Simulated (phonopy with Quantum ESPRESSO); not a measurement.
# Vibrational modes of ZrS₂

ZrS₂ in the trigonal space group P3̄m1. The arrows show how the atoms move in one of the vibrations at the zone centre; half a period later all arrows turn round. Modes computed with LDA in Quantum ESPRESSO and phonopy by finite displacements in a 1 × 1 × 1 supercell (9 × 9 × 4 k-points for the unit cell).

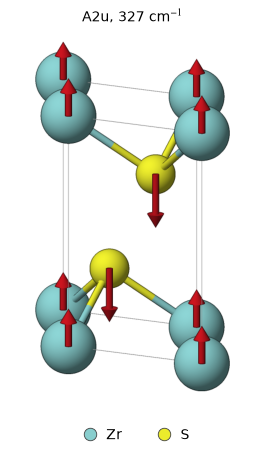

The A2u mode at 327 cm⁻¹: S has 59 % of the kinetic energy.

Measured cost: 82 s on 4 threads of Arm Neoverse V1, shared host (Quantum ESPRESSO, forces on displaced supercells, LDA, ZrS2, 3 atoms, k-mesh 9×9×4, supercell 1×1×1).

[This study's Quantum ESPRESSO runs used version 7.5.]
